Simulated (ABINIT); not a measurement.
# Bands of TlBr along high-symmetry lines

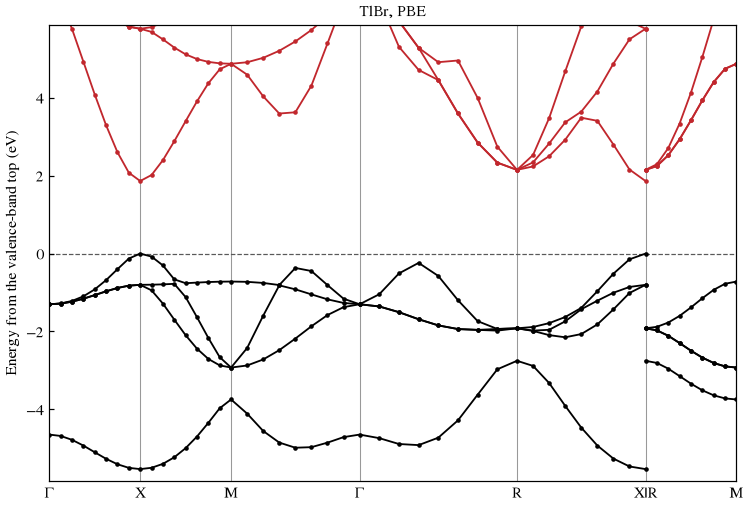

TlBr in the cubic space group Pm3̄m, with a = 3.980 Å. These bands were computed with PBE in ABINIT (a plane-wave cutoff of 925 eV). Dots are the computed points. Zero is the top of the valence band.

Both band edges lie at X on this path. The gap is 1.86 eV and direct on this path, to within 0.01 eV. The uppermost set of filled bands, four in number, spans 5.5 eV on these lines. Gaps from PBE tend to fall short of measured ones, often by a third or more. No spin–orbit coupling is included, which for Tl changes the bands noticeably.

| point | highest filled (eV) | lowest empty (eV) | difference (eV) |
| --- | --- | --- | --- |
| Γ | −1.30 | 7.02 | 8.32 |
| X | 0.00 | 1.86 | 1.86 |
| M | −0.72 | 4.87 | 5.59 |
| R | −1.92 | 2.15 | 4.07 |

Some of these levels lie outside the frame of the plot.

Measured cost of this study's runs, whether or not they are used above (ABINIT, PBE, TlBr, 2 atoms, cutoff 34 Ha), all on 8 MPI ranks of Intel Xeon Platinum 8175M at 2.50GHz (Skylake/Cascade Lake), shared host:

| run | k-mesh | wall time |
| --- | --- | --- |
| SCF | 6×6×6 | 17 s |
| bands | – | 18 s |

Each time is that of one step. Some steps read the files of earlier runs, which need not all be listed here.
